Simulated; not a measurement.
# Geometry relaxation of TiZn$_{6}$Cl$_{4}$O$_{6}$ (part 1 of 3)

System: TiZn$_{6}$Cl$_{4}$O$_{6}$ (slab, 17 atoms in the cell).
Method: DFT PBE-D3(BJ), scalar-relativistic, plane waves, PAW, PAW set soft_1, no spin polarisation.

The structure derives from an entry of the Crystallography Open Database. The input holds or restrains some coordinates. Forces given for the steps count only the free coordinates. It belongs to a series of runs on one base structure; here: end point A relaxed. Figures and captions count atoms from 1; the log counts them from 0 in places.

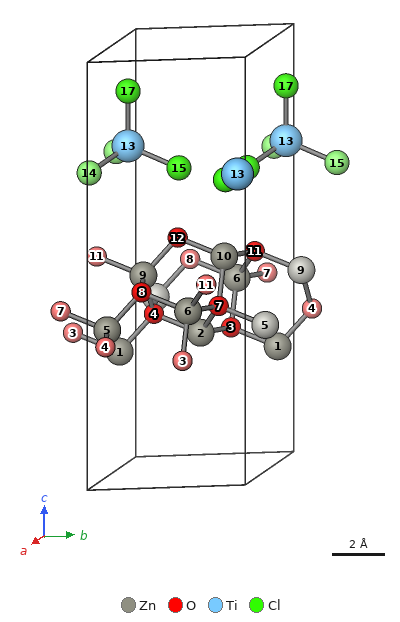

*The starting structure (ball-and-stick view of the cell of the calculation, with the vacuum cut short, seen slightly off an axis; neighbours outside the cell are drawn fainter; atoms are numbered from 1 in the order of the input). An atom can appear more than once, as a periodic image.*

**Summary**

- outcome: converged under the restraints of the input
- electrons treated: 148
- free energy: −30146.7462 eV
- Fermi energy: 0.395 eV
- final volume: 536.17 Å³
- largest force (length of the vector) at the end, held atoms and coordinates included: 0.017 eV/Å
- hardware: 2 threads of Intel Xeon (Granite Rapids), 64 GiB of memory available, shared host
- wall time: 4.6 min (CPU time 8.5 min)
- peak memory: 1.1 GiB

The k-point mesh is coarse for a cell of this size, so the results may not be converged.

**The input**
```yaml
crystal:
  lattice:
    - [5.628126, 0.0, 0.0]
    - [-2.814063, 5.453058, 0.0]
    - [0.0, 0.0, 17.470194]
  atoms:
    - { symbol: Zn, position: [0.3333333, 0.0, 0.0572403] }
    - { symbol: Zn, position: [0.4388592, 0.544385, 0.1016277] }
    - { symbol: O, position: [0.1591517, 0.6516368, 0.0911789] }
    - { symbol: O, position: [0.2646775, 0.1960218, 0.1355663] }
    - { symbol: Zn, position: [0.8777183, 0.08877, 0.1460151] }
    - { symbol: Zn, position: [0.9832442, 0.633155, 0.1904025] }
    - { symbol: O, position: [0.7035367, 0.7404068, 0.1799537] }
    - { symbol: O, position: [0.8090625, 0.2847917, 0.2243411] }
    - { symbol: Zn, position: [0.4221033, 0.17754, 0.2347899] }
    - { symbol: Zn, position: [0.5276292, 0.721925, 0.2791772] }
    - { symbol: O, position: [0.2479217, 0.8291767, 0.2687284] }
    - { symbol: O, position: [0.3534475, 0.3735617, 0.3131158] }
    - { symbol: Ti, position: [0.0509975, 0.9664483, 0.5031538] }
    - { symbol: Cl, position: [0.2867084, 0.7930172, 0.4617913] }
    - { symbol: Cl, position: [0.222653, 1.3410324, 0.4617913] }
    - { symbol: Cl, position: [-0.3561191, 0.7651114, 0.4617913] }
    - { symbol: Cl, position: [0.0509975, 0.9664483, 0.6273653] }
basis:
  ecutwfc: 420.0
kpoints:
  mp_grid: { grid: [2, 2, 1] }
hamiltonian:
  xc: pbe
  dispersion: d3bj
  pseudopotentials: { kind: paw, paw: { folder: soft_1 } }
scf:
  occupations: { method: gaussian, width: 0.05 }
  lower_state_search: "off"
relax:
  f_tol: 0.03
  max_steps: 60
  adjacent_minimum: "off"
  constraints: [{ sites: [0] }]
```

Command:
```bash
dft run input.yaml --threads 2 --pin off --max-ram 5120MiB --backend cpu --events-out ev --progress --plain --runs-dir out
```

**Output**
```
Engine: dft, x86_64-unknown-linux-gnu
Pseudopotentials: kind: paw
Pseudopotential: Zn, paw, valence charge 12, recommended cutoff 420 eV (normal), [file]
Pseudopotential: O, paw, valence charge 6, recommended cutoff 420 eV (normal), [file]
Pseudopotential: Ti, paw, valence charge 12, recommended cutoff 420 eV (normal), [file]
Pseudopotential: Cl, paw, valence charge 7, recommended cutoff 420 eV (normal), [file]
Functional definition: PBE
  parameter kappa = 0.804
  parameter beta = 0.06672455060314922
  exchange = pbe_x(kappa = kappa, mu = beta*pi^2/3)
  correlation = pbe_c(beta = beta)
Crystal: 17 atoms, lattice volume = 536.169 Å³
Basis set: ecut = 420 eV, 10505 PW (Γ), exchange–correlation on 80×90×240 points (8 copies of the dense FFT grid, shifted against one another)
Bands: 91, of which v1, the nominal top of the filled ones, is band 74 counted from 1 (73 counted from 0)
Symmetry: 1 space group operations
Space group: P1 (ITA 1), of the structure as read, at distance tolerance 8.1e-5 Å
k-points: 4
Non-local potential: Zn, projectors of the file, l = 0: 2, l = 1: 2, l = 2: 3, l = 3: 1
Non-local potential: O, projectors of the file, l = 0: 2, l = 1: 2, l = 2: 1
Non-local potential: Ti, projectors of the file, l = 0: 3, l = 1: 2, l = 2: 3, l = 3: 1
Non-local potential: Cl, projectors of the file, l = 0: 2, l = 1: 2, l = 2: 1
PAW form: soft (Blöchl's): semilocal exchange-correlation on the pseudo side does not see the compensation charge
PAW one-centre angular grid: Zn, 590 points (default); XC on 64 Gauss nodes
PAW one-centre angular grid: O, 110 points (default); XC on 64 Gauss nodes
PAW one-centre angular grid: Ti, 590 points (default); XC on 64 Gauss nodes
PAW one-centre angular grid: Cl, 110 points (default); XC on 64 Gauss nodes
Initial density: superposition of atomic densities (neutral atoms: chi_scale 0, normalization atom)
Initial wavefunctions: pseudopotential atomic-orbital guess
Functional: x = pbe(κ = 0.804, μ = 0.2195149727645171), c = pbe(β = 0.06672455060314922)
SCF iter   1: F=—  HF=-30153.427848 eV  |F-HF|=—  |Δ(HF+E_count)|=         —  Δρ=8.92e-2  dr2=6.64e1  ethr=3.10e-3  ⟨swp⟩=6.5  Hψ=1629  notcnv=0  defer=14
preconditioner: auto → Resta (q_TF=auto, 2.201 Å⁻¹)  ε∞=4.3  [insulator: Δε(μ)=0.767 eV  Ē_g=10.413 eV  σ=0.050 eV  W_gap=1.00  n_scr=98 (ndim 8)  ℏωp=19.0 eV  f_vac=0.432  D(μ)=0.00/eV (n_scr^D=0)  ε∞_Penn≈4.3  vacuum switching on, ρ_ref=7.9e-3 e/Å³]
SCF iter   2: F=—  HF=-30141.433645 eV  |F-HF|=—  |Δ(HF+E_count)|=    1.20e1  Δρ=8.17e-2  dr2=5.65e1  ethr=3.10e-3  ⟨swp⟩=4.0  Hψ=866  notcnv=0  defer=38
SCF iter   3: F=—  HF=-30141.011710 eV  |F-HF|=—  |Δ(HF+E_count)|=   4.22e-1  Δρ=4.32e-2  dr2=1.84e1  ethr=3.10e-3  ⟨swp⟩=3.5  Hψ=834  notcnv=0  defer=33
SCF iter   4: F=—  HF=-30139.031496 eV  |F-HF|=—  |Δ(HF+E_count)|=    1.98e0  Δρ=2.80e-2  dr2=9.03e0  ethr=3.10e-3  ⟨swp⟩=2.0  Hψ=483  notcnv=0  defer=34
SCF iter   5: F=—  HF=-30137.907950 eV  |F-HF|=—  |Δ(HF+E_count)|=    1.12e0  Δρ=1.13e-2  dr2=1.80e0  ethr=3.10e-3  ⟨swp⟩=3.5  Hψ=737  notcnv=0  defer=33
SCF iter   6: F=—  HF=-30138.400457 eV  |F-HF|=—  |Δ(HF+E_count)|=   4.93e-1  Δρ=4.56e-2  dr2=2.37e1  ethr=1.21e-3  ⟨swp⟩=2.2  Hψ=444  notcnv=0  defer=37  recentre
SCF iter   7: F=—  HF=-30137.781280 eV  |F-HF|=—  |Δ(HF+E_count)|=   6.19e-1  Δρ=8.76e-3  dr2=8.96e-1  ethr=1.21e-3  ⟨swp⟩=2.2  Hψ=382  notcnv=0  defer=37
SCF iter   8: F=—  HF=-30137.732251 eV  |F-HF|=—  |Δ(HF+E_count)|=   4.90e-2  Δρ=8.11e-3  dr2=7.67e-1  ethr=6.05e-4  ⟨swp⟩=2.5  Hψ=448  notcnv=0  defer=36
SCF iter   9: F=—  HF=-30137.688864 eV  |F-HF|=—  |Δ(HF+E_count)|=   4.34e-2  Δρ=5.90e-3  dr2=3.28e-1  ethr=5.18e-4  ⟨swp⟩=2.0  Hψ=332  notcnv=0  defer=36
SCF iter  10: F=—  HF=-30137.680528 eV  |F-HF|=—  |Δ(HF+E_count)|=   8.34e-3  Δρ=1.94e-3  dr2=2.90e-2  ethr=2.22e-4  ⟨swp⟩=3.0  Hψ=432  notcnv=0  defer=32
SCF iter  11: F=—  HF=-30137.678744 eV  |F-HF|=—  |Δ(HF+E_count)|=   1.78e-3  Δρ=1.49e-3  dr2=2.19e-2  ethr=1.96e-5  ⟨swp⟩=2.0  Hψ=602  notcnv=0  defer=32
SCF iter  12: F=—  HF=-30137.679736 eV  |F-HF|=—  |Δ(HF+E_count)|=   9.91e-4  Δρ=2.83e-3  dr2=7.72e-2  ethr=1.48e-5  ⟨swp⟩=2.0  Hψ=362  notcnv=0  defer=32
SCF iter  13: F=—  HF=-30137.679182 eV  |F-HF|=—  |Δ(HF+E_count)|=   5.53e-4  Δρ=1.32e-3  dr2=2.60e-2  ethr=1.48e-5  ⟨swp⟩=2.0  Hψ=343  notcnv=0  defer=32
SCF iter  14: F=—  HF=-30137.678938 eV  |F-HF|=—  |Δ(HF+E_count)|=   2.45e-4  Δρ=6.13e-4  dr2=1.27e-2  ethr=1.48e-5  ⟨swp⟩=1.5  Hψ=334  notcnv=0  defer=32
SCF iter  15: F=—  HF=-30137.678171 eV  |F-HF|=—  |Δ(HF+E_count)|=   7.67e-4  Δρ=2.61e-4  dr2=2.54e-3  ethr=8.59e-6  ⟨swp⟩=1.0  Hψ=420  notcnv=0  defer=32
SCF iter  16: F=—  HF=-30137.677927 eV  |F-HF|=—  |Δ(HF+E_count)|=   2.44e-4  Δρ=8.72e-5  dr2=6.35e-5  ethr=1.72e-6  ⟨swp⟩=1.0  Hψ=332  notcnv=0  defer=32
SCF iter  17: F=—  HF=-30137.677938 eV  |F-HF|=—  |Δ(HF+E_count)|=   1.11e-5  Δρ=6.07e-5  dr2=7.43e-5  ethr=4.29e-8  ⟨swp⟩=1.8  Hψ=347  notcnv=0  defer=32
SCF iter  18: F=-30137.677929 eV  HF=-30137.677936 eV  |F-HF|=7.17e-6  |Δ(HF+E_count)|=   2.15e-6  Δρ=2.62e-5  dr2=8.90e-6  ethr=1.52e-8  ⟨swp⟩=3.0  Hψ=1212  notcnv=0
SCF 1 converged in 18 iterations: F = -30137.677929 eV  dr2 = 8.90e-6
  greatest PAW one-centre occupation: 0.999 electrons in one spin orbital (limit 2), on the Ti atom at site 12 (counted from 0), in its partial waves of l = 0
relax step   1: F+E_penalty+E_count = -30137.67792912 eV  Δ(F+E_penalty+E_count) = +0.000e0 eV  max|allowed force component| = 7.102e0 eV/Å  Δτ_max = 0.0000 Å  (18 SCF iters, dr2 threshold 2.25e-5 eV, accepted)
Initial density: handed on by an earlier stage of this run
Initial wavefunctions: those handed on with the density
iter 1 solved again at ethr=9.61e-4 eV; its pass at ethr=3.10e-3 eV (dr2=1.42e0 eV) is discarded
SCF iter   1: F=—  HF=-30140.398403 eV  |F-HF|=—  |Δ(HF+E_count)|=         —  Δρ=1.41e-2  dr2=1.42e0  ethr=9.61e-4  ⟨swp⟩=1.0  Hψ=1838  notcnv=0  defer=25
preconditioner: auto → Resta (q_TF=auto, 2.201 Å⁻¹)  ε∞=4.7  [insulator: Δε(μ)=0.206 eV  Ē_g=9.895 eV  σ=0.050 eV  W_gap=1.00  n_scr=98 (ndim 8)  ℏωp=19.0 eV  f_vac=0.460  D(μ)=0.16/eV (n_scr^D=0)  ε∞_Penn≈4.7  vacuum switching on, ρ_ref=7.1e-3 e/Å³]
SCF iter   2: F=—  HF=-30141.241872 eV  |F-HF|=—  |Δ(HF+E_count)|=   8.43e-1  Δρ=5.31e-2  dr2=3.16e1  ethr=9.59e-4  ⟨swp⟩=3.0  Hψ=636  notcnv=0  defer=25  recentre
SCF iter   3: F=—  HF=-30140.344566 eV  |F-HF|=—  |Δ(HF+E_count)|=   8.97e-1  Δρ=1.23e-2  dr2=1.18e0  ethr=9.59e-4  ⟨swp⟩=3.0  Hψ=719  notcnv=0  defer=28
SCF iter   4: F=—  HF=-30140.281289 eV  |F-HF|=—  |Δ(HF+E_count)|=   6.33e-2  Δρ=9.18e-3  dr2=5.76e-1  ethr=7.99e-4  ⟨swp⟩=1.0  Hψ=420  notcnv=0  defer=38
[...]
relax step   2: F+E_penalty+E_count = -30140.21170208 eV  Δ(F+E_penalty+E_count) = -2.534e0 eV  max|allowed force component| = 2.716e0 eV/Å  Δτ_max = 0.1944 Å  (12 SCF iters, dr2 threshold 1.00e-4 eV, accepted)
preconditioner: auto → Resta (q_TF=auto, 2.201 Å⁻¹)  ε∞=4.6  [insulator: Δε(μ)=0.441 eV  Ē_g=10.025 eV  σ=0.050 eV  W_gap=1.00  n_scr=98 (ndim 8)  ℏωp=19.0 eV  f_vac=0.462  D(μ)=0.00/eV (n_scr^D=0)  ε∞_Penn≈4.6  vacuum switching on, ρ_ref=7.3e-3 e/Å³]
preconditioner: auto → LDOS  [insulator: Δε(μ)=0.079 eV  Ē_g=9.952 eV  σ=0.050 eV  W_gap=0.74  n_scr=98 (ndim 8)  ℏωp=19.0 eV  f_vac=0.462  D(μ)=6.68/eV (n_scr^D=38)  ε∞_Penn≈4.6  β→1.0]
relax step   3: F+E_penalty+E_count = -30141.66252573 eV  Δ(F+E_penalty+E_count) = -1.451e0 eV  max|allowed force component| = 1.017e0 eV/Å  Δτ_max = 0.1982 Å  (8 SCF iters, dr2 threshold 1.00e-4 eV, accepted)
preconditioner: auto → Resta (q_TF=auto, 2.201 Å⁻¹)  ε∞=4.6  [insulator: Δε(μ)=0.365 eV  Ē_g=10.045 eV  σ=0.050 eV  W_gap=1.00  n_scr=98 (ndim 8)  ℏωp=19.0 eV  f_vac=0.461  D(μ)=0.00/eV (n_scr^D=0)  ε∞_Penn≈4.6  vacuum switching on, ρ_ref=7.3e-3 e/Å³]
relax step   4: F+E_penalty+E_count = -30142.41488449 eV  Δ(F+E_penalty+E_count) = -7.524e-1 eV  max|allowed force component| = 6.519e-1 eV/Å  Δτ_max = 0.1951 Å  (8 SCF iters, dr2 threshold 1.00e-4 eV, accepted)
preconditioner: auto → Resta (q_TF=auto, 2.201 Å⁻¹)  ε∞=4.6  [insulator: Δε(μ)=0.553 eV  Ē_g=10.056 eV  σ=0.050 eV  W_gap=1.00  n_scr=98 (ndim 8)  ℏωp=19.0 eV  f_vac=0.459  D(μ)=0.00/eV (n_scr^D=0)  ε∞_Penn≈4.6  vacuum switching on, ρ_ref=7.3e-3 e/Å³]
relax step   5: F+E_penalty+E_count = -30142.90243864 eV  Δ(F+E_penalty+E_count) = -4.876e-1 eV  max|allowed force component| = 5.938e-1 eV/Å  Δτ_max = 0.1909 Å  (7 SCF iters, dr2 threshold 5.96e-5 eV, accepted)
preconditioner: auto → Resta (q_TF=auto, 2.201 Å⁻¹)  ε∞=4.6  [insulator: Δε(μ)=0.719 eV  Ē_g=10.052 eV  σ=0.050 eV  W_gap=1.00  n_scr=98 (ndim 8)  ℏωp=19.0 eV  f_vac=0.452  D(μ)=0.00/eV (n_scr^D=0)  ε∞_Penn≈4.6  vacuum switching on, ρ_ref=7.3e-3 e/Å³]
relax step   6: F+E_penalty+E_count = -30143.33448096 eV  Δ(F+E_penalty+E_count) = -4.320e-1 eV  max|allowed force component| = 5.021e-1 eV/Å  Δτ_max = 0.1953 Å  (7 SCF iters, dr2 threshold 1.00e-4 eV, accepted)
preconditioner: auto → Resta (q_TF=auto, 2.201 Å⁻¹)  ε∞=4.5  [insulator: Δε(μ)=0.941 eV  Ē_g=10.094 eV  σ=0.050 eV  W_gap=1.00  n_scr=98 (ndim 8)  ℏωp=19.0 eV  f_vac=0.450  D(μ)=0.00/eV (n_scr^D=0)  ε∞_Penn≈4.5  vacuum switching on, ρ_ref=7.4e-3 e/Å³]
relax step   7: F+E_penalty+E_count = -30143.66917009 eV  Δ(F+E_penalty+E_count) = -3.347e-1 eV  max|allowed force component| = 3.052e-1 eV/Å  Δτ_max = 0.2000 Å  (7 SCF iters, dr2 threshold 1.00e-4 eV, accepted)
preconditioner: auto → Resta (q_TF=auto, 2.201 Å⁻¹)  ε∞=4.5  [insulator: Δε(μ)=1.112 eV  Ē_g=10.151 eV  σ=0.050 eV  W_gap=1.00  n_scr=98 (ndim 8)  ℏωp=19.0 eV  f_vac=0.450  D(μ)=0.00/eV (n_scr^D=0)  ε∞_Penn≈4.5  vacuum switching on, ρ_ref=7.5e-3 e/Å³]
relax step   8: F+E_penalty+E_count = -30143.84939681 eV  Δ(F+E_penalty+E_count) = -1.802e-1 eV  max|allowed force component| = 1.616e-1 eV/Å  Δτ_max = 0.2000 Å  (7 SCF iters, dr2 threshold 3.44e-5 eV, accepted)
preconditioner: auto → Resta (q_TF=auto, 2.201 Å⁻¹)  ε∞=4.5  [insulator: Δε(μ)=1.219 eV  Ē_g=10.133 eV  σ=0.050 eV  W_gap=1.00  n_scr=98 (ndim 8)  ℏωp=19.0 eV  f_vac=0.448  D(μ)=0.00/eV (n_scr^D=0)  ε∞_Penn≈4.5  vacuum switching on, ρ_ref=7.4e-3 e/Å³]
relax step   9: F+E_penalty+E_count = -30143.93585142 eV  Δ(F+E_penalty+E_count) = -8.645e-2 eV  max|allowed force component| = 2.044e-1 eV/Å  Δτ_max = 0.1951 Å  (8 SCF iters, dr2 threshold 7.31e-6 eV, accepted)
preconditioner: auto → Resta (q_TF=auto, 2.201 Å⁻¹)  ε∞=4.5  [insulator: Δε(μ)=1.389 eV  Ē_g=10.144 eV  σ=0.050 eV  W_gap=1.00  n_scr=98 (ndim 8)  ℏωp=19.0 eV  f_vac=0.448  D(μ)=0.00/eV (n_scr^D=0)  ε∞_Penn≈4.5  vacuum switching on, ρ_ref=7.5e-3 e/Å³]
relax step  10: F+E_penalty+E_count = -30143.97401862 eV  Δ(F+E_penalty+E_count) = -3.817e-2 eV  max|allowed force component| = 1.354e-1 eV/Å  Δτ_max = 0.2000 Å  (8 SCF iters, dr2 threshold 1.17e-5 eV, accepted)
preconditioner: auto → Resta (q_TF=auto, 2.201 Å⁻¹)  ε∞=4.5  [insulator: Δε(μ)=1.356 eV  Ē_g=10.144 eV  σ=0.050 eV  W_gap=1.00  n_scr=98 (ndim 8)  ℏωp=19.0 eV  f_vac=0.448  D(μ)=0.00/eV (n_scr^D=0)  ε∞_Penn≈4.5  vacuum switching on, ρ_ref=7.5e-3 e/Å³]
relax step  11: F+E_penalty+E_count = -30144.00450585 eV  Δ(F+E_penalty+E_count) = -3.049e-2 eV  max|allowed force component| = 1.490e-1 eV/Å  Δτ_max = 0.1933 Å  (7 SCF iters, dr2 threshold 8.05e-6 eV, accepted)
preconditioner: auto → Resta (q_TF=auto, 2.201 Å⁻¹)  ε∞=4.5  [insulator: Δε(μ)=1.401 eV  Ē_g=10.149 eV  σ=0.050 eV  W_gap=1.00  n_scr=98 (ndim 8)  ℏωp=19.0 eV  f_vac=0.447  D(μ)=0.00/eV (n_scr^D=0)  ε∞_Penn≈4.5  vacuum switching on, ρ_ref=7.5e-3 e/Å³]
relax step  12: F+E_penalty+E_count = -30144.02973106 eV  Δ(F+E_penalty+E_count) = -2.523e-2 eV  max|allowed force component| = 1.921e-1 eV/Å  Δτ_max = 0.1968 Å  (7 SCF iters, dr2 threshold 9.75e-6 eV, accepted)
preconditioner: auto → Resta (q_TF=auto, 2.201 Å⁻¹)  ε∞=4.5  [insulator: Δε(μ)=1.446 eV  Ē_g=10.139 eV  σ=0.050 eV  W_gap=1.00  n_scr=98 (ndim 8)  ℏωp=19.0 eV  f_vac=0.446  D(μ)=0.00/eV (n_scr^D=0)  ε∞_Penn≈4.5  vacuum switching on, ρ_ref=7.5e-3 e/Å³]
relax step  13: F+E_penalty+E_count = -30144.05417315 eV  Δ(F+E_penalty+E_count) = -2.444e-2 eV  max|allowed force component| = 1.476e-1 eV/Å  Δτ_max = 0.1944 Å  (6 SCF iters, dr2 threshold 3.69e-5 eV, accepted)
preconditioner: auto → Resta (q_TF=auto, 2.201 Å⁻¹)  ε∞=4.5  [insulator: Δε(μ)=1.405 eV  Ē_g=10.133 eV  σ=0.050 eV  W_gap=1.00  n_scr=98 (ndim 8)  ℏωp=19.0 eV  f_vac=0.445  D(μ)=0.00/eV (n_scr^D=0)  ε∞_Penn≈4.5  vacuum switching on, ρ_ref=7.4e-3 e/Å³]
relax step  14: F+E_penalty+E_count = -30144.07546994 eV  Δ(F+E_penalty+E_count) = -2.130e-2 eV  max|allowed force component| = 1.425e-1 eV/Å  Δτ_max = 0.1950 Å  (7 SCF iters, dr2 threshold 1.29e-5 eV, accepted)
preconditioner: auto → Resta (q_TF=auto, 2.201 Å⁻¹)  ε∞=4.5  [insulator: Δε(μ)=1.317 eV  Ē_g=10.115 eV  σ=0.050 eV  W_gap=1.00  n_scr=98 (ndim 8)  ℏωp=19.0 eV  f_vac=0.444  D(μ)=0.00/eV (n_scr^D=0)  ε∞_Penn≈4.5  vacuum switching on, ρ_ref=7.4e-3 e/Å³]
relax step  15: F+E_penalty+E_count = -30144.08762004 eV  Δ(F+E_penalty+E_count) = -1.215e-2 eV  max|allowed force component| = 8.973e-2 eV/Å  Δτ_max = 0.1912 Å  (7 SCF iters, dr2 threshold 1.20e-5 eV, accepted)
preconditioner: auto → Resta (q_TF=auto, 2.201 Å⁻¹)  ε∞=4.5  [insulator: Δε(μ)=1.333 eV  Ē_g=10.118 eV  σ=0.050 eV  W_gap=1.00  n_scr=98 (ndim 8)  ℏωp=19.0 eV  f_vac=0.444  D(μ)=0.00/eV (n_scr^D=0)  ε∞_Penn≈4.5  vacuum switching on, ρ_ref=7.4e-3 e/Å³]
relax step  16: F+E_penalty+E_count = -30144.10739376 eV  Δ(F+E_penalty+E_count) = -1.977e-2 eV  max|allowed force component| = 5.337e-2 eV/Å  Δτ_max = 0.1909 Å  (9 SCF iters, dr2 threshold 3.19e-6 eV, accepted)
preconditioner: auto → Resta (q_TF=auto, 2.201 Å⁻¹)  ε∞=4.5  [insulator: Δε(μ)=1.285 eV  Ē_g=10.108 eV  σ=0.050 eV  W_gap=1.00  n_scr=98 (ndim 8)  ℏωp=19.0 eV  f_vac=0.444  D(μ)=0.00/eV (n_scr^D=0)  ε∞_Penn≈4.5  vacuum switching on, ρ_ref=7.4e-3 e/Å³]
relax step  17: F+E_penalty+E_count = -30144.12446808 eV  Δ(F+E_penalty+E_count) = -1.707e-2 eV  max|allowed force component| = 5.507e-2 eV/Å  Δτ_max = 0.1919 Å  (9 SCF iters, dr2 threshold 1.01e-6 eV, accepted)
preconditioner: auto → Resta (q_TF=auto, 2.201 Å⁻¹)  ε∞=4.5  [insulator: Δε(μ)=1.272 eV  Ē_g=10.097 eV  σ=0.050 eV  W_gap=1.00  n_scr=98 (ndim 8)  ℏωp=19.0 eV  f_vac=0.444  D(μ)=0.00/eV (n_scr^D=0)  ε∞_Penn≈4.5  vacuum switching on, ρ_ref=7.4e-3 e/Å³]
relax step  18: F+E_penalty+E_count = -30144.14384347 eV  Δ(F+E_penalty+E_count) = -1.938e-2 eV  max|allowed force component| = 4.589e-2 eV/Å  Δτ_max = 0.1941 Å  (9 SCF iters, dr2 threshold 1.07e-6 eV, accepted)
preconditioner: auto → Resta (q_TF=auto, 2.201 Å⁻¹)  ε∞=4.5  [insulator: Δε(μ)=1.279 eV  Ē_g=10.096 eV  σ=0.050 eV  W_gap=1.00  n_scr=98 (ndim 8)  ℏωp=19.0 eV  f_vac=0.444  D(μ)=0.00/eV (n_scr^D=0)  ε∞_Penn≈4.5  vacuum switching on, ρ_ref=7.4e-3 e/Å³]
```
